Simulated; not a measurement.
# Phonons of ZnS

ZnS (space group F4̄3m, No. 216); a = 5.298 Å. The phonons were computed with LDA by linear response on a 4 × 4 × 4 mesh of wavevectors. Acoustic and optical branches have colours of their own. The density of states is smoothed a little.

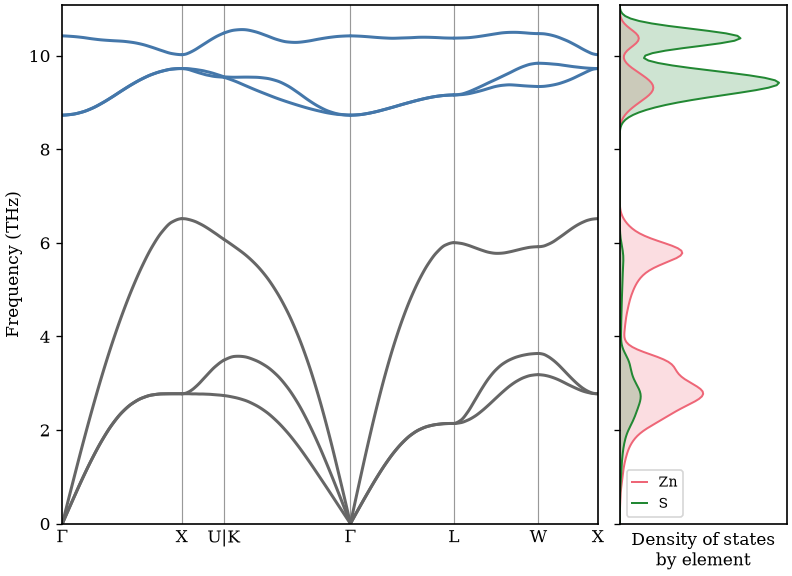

Six branches are drawn, three for each of the two atoms of the primitive cell. The top of the dispersion is 10.56 THz, reached between K and Γ, about 17 % of the way from K. A gap from 6.52 to 8.73 THz parts the acoustic from the optical branches. Under the gap Zn carries about 85 % of the kinetic energy, over it S carries about 85 %. The density of states peaks near 9.41 THz; half of all modes lie below 6.51 THz. Close to Γ the long-range electric field of the longitudinal optical vibrations matters: towards X the highest mode starts at 10.42 THz, while without that field no zone-centre mode would lie above 8.73 THz.

Run time: 5.5 min on 4 threads of Arm Neoverse V1, shared host (DFPT phonons, LDA, ZnS, 2 atoms, k-mesh 8×8×8, cutoff 1142.9 eV, q-mesh 4×4×4).
